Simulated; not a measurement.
# Band structure of MoSe₂

A single layer of MoSe₂ with an oblique cell, 3.3 Å from its lowest to its highest nuclei, a = 3.320 Å and b = 5.750 Å in the plane at 30.0°. These bands were taken from a PBE calculation by the program (a plane-wave cutoff of 420 eV and 16 × 16 × 1 k-points). Zero is the top of the valence band.

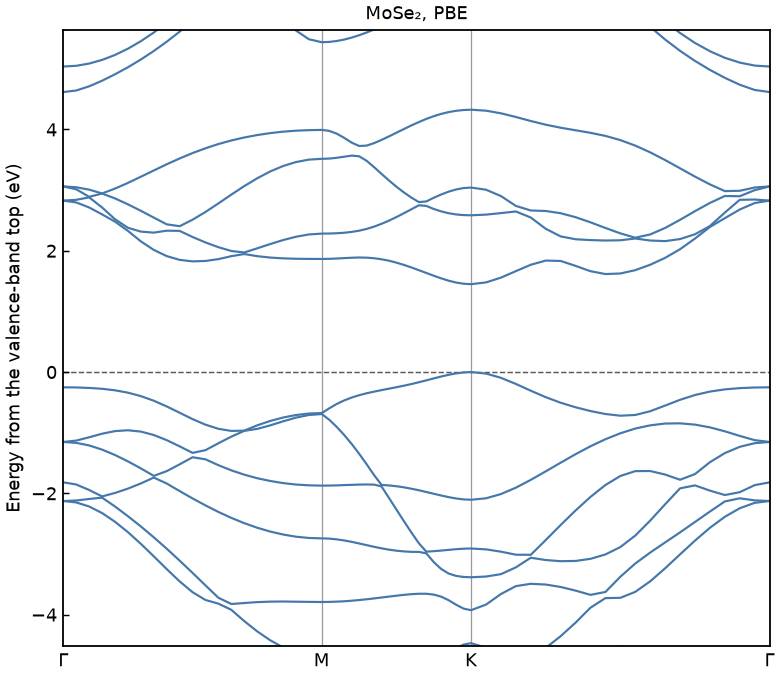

Both band edges lie at K on this path. The gap is 1.45 eV and direct on this path, to within 0.01 eV. Gaps from PBE tend to fall short of measured ones, often by a third or more. The run leaves out spin–orbit coupling, which splits some of these bands by up to a few tenths of an eV.

Measured cost: 11 s on 4 threads of Intel Xeon Platinum 8259CL at 2.50GHz (Skylake/Cascade Lake), shared host (SCF and bands, PBE, MoSe2, 3 atoms, k-mesh 16×16×1, cutoff 420 eV).
